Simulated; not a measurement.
# Be on the Al site in AlN: how the atoms around it move

Be on the Al site in AlN, a crystal with space group P6₃mc: charge state −1, in a supercell of 72 atoms. The atoms were relaxed with PBE.

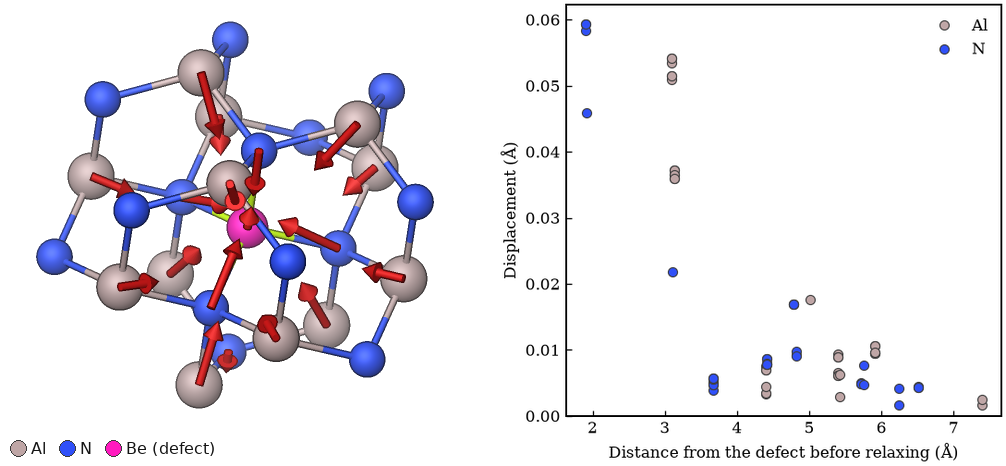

Left: the surroundings of the defect before relaxing, with arrows 25 times as long as the displacements. Right: how far each other atom moves.

The nearest neighbours of the Be atom are four N. Their distance from it shrinks from 1.91 to 1.85 Å on average. The largest displacement of another atom is 0.06 Å; beyond 4.7 Å, half the shortest distance between a defect and its periodic image, no atom moves by more than 0.02 Å.

The run (relaxation of atoms, PBE, BeAl35N36, 72 atoms, charge -1, k-mesh 1×1×1, cutoff 420 eV) took 22 s on 4 threads of Arm Neoverse V1, shared host.
